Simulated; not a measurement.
**Run report: H$_{2}$, geometry relaxation**

- system: H$_{2}$
- method: RKS PBE0-D4/def2-TZVP

Figures and captions count atoms from 1; the log counts them from 0 in places.

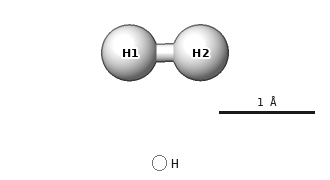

Figure 1. The input geometry (ball-and-stick view, seen on its broad side; atoms are numbered from 1 in the order of the input). Bond lengths as drawn: H–H 0.75 Å.

**The input**
```yaml
crystal:
  periodic: [false, false, false]
  atoms:
    - {symbol: H, position_ang: [0.317733, 0.294516, 1.754157]}
    - {symbol: H, position_ang: [-0.188658, -0.214361, 1.550668]}
basis:
  gaussian: {orbitals: def2-TZVP}
hamiltonian: {xc: pbe0, dispersion: d4}
relax: {f_tol: 0.005, max_steps: 200}
```

Hardware: 2 threads of Arm Neoverse V1, 23 GiB of memory available, shared host.

Command:
```bash
dft run in.yaml --threads 2 --pin off --events-out ev --progress --plain --max-ram 5222MiB
```

**What the program printed**
```
Functional definition: PBE0
  name "PBE0"
  cite "Adamo & Barone, J. Chem. Phys. 110, 6158 (1999) doi:10.1063/1.478522"
  cite "Perdew, Burke & Ernzerhof, Phys. Rev. Lett. 77, 3865 (1996) doi:10.1103/PhysRevLett.77.3865"
  parent pbe
  parameter a = 0.25
  parameter kappa = 0.804
  parameter beta = 0.06672455060314922
  exchange = (1 - a)*pbe_x(kappa = kappa, mu = beta*pi^2/3) + a*exact_x
  correlation = pbe_c(beta = beta)
88 factors; their error is unknown
mean field evaluation 1: about -31.7043 eV, gradient 5.1e0 eV
mean field evaluation 2: about -31.7889 eV, gradient 7.4e-1 eV
mean field evaluation 4: about -31.7886 eV, gradient 6.0e-2 eV
mean field evaluation 8: about -31.7887 eV, gradient 1.8e-5 eV
mean field -31.78865265 eV, -1.1682114376 hartree, gradient 1.7e-5 eV, S^2 0.000000; 0 other end points of the search recorded, 0 dependent functions left out
the calculation of the forces begins
reference -31.78866851 eV, -1.1682120206 hartree; 1, 1 occupied and 11, 11 virtual orbitals, 88 factors
relax step   1: F+E_penalty+E_count = -31.79025921 eV  Δ(F+E_penalty+E_count) = +0.000e0 eV  max|allowed force component| = 1.737e-3 eV/Å  Δτ_max = 0.0000 Å  (15 SCF iters, accepted)
Total energy: -31.79027507 eV, -1.1682710607 hartree
Atom 0 at     0.317733     0.294516     1.754157 Å, force    -0.001729    -0.001737    -0.000695 eV/Å
Atom 1 at    -0.188658    -0.214361     1.550668 Å, force     0.001729     0.001737     0.000695 eV/Å
Dipole moment:     0.000000     0.000000     0.000000 e Å
```

**Summary**

```json
{"quantity": "outcome", "value": "converged"}
{"quantity": "total energy", "value": "−31.7903 eV"}
{"quantity": "mean-field energy", "value": "−31.7887 eV"}
{"quantity": "dispersion energy", "value": "−0.0016 eV"}
{"quantity": "SCF solution under orbital rotations", "value": "stable"}
{"quantity": "largest force (length of the vector)", "value": "0.003 eV/Å"}
{"quantity": "dipole moment", "value": "0.00 D"}
{"quantity": "peak memory", "value": "0.21 GiB"}
```

**Notes**

The input already met the tolerances, so nothing moved. 

Cost: the PBE0-D4/def2-TZVP relaxation behind this (2 atoms in its input) needed 0.1 s on 2 threads of Arm Neoverse V1. The machine was shared, so the time is rough. The program was a development build.
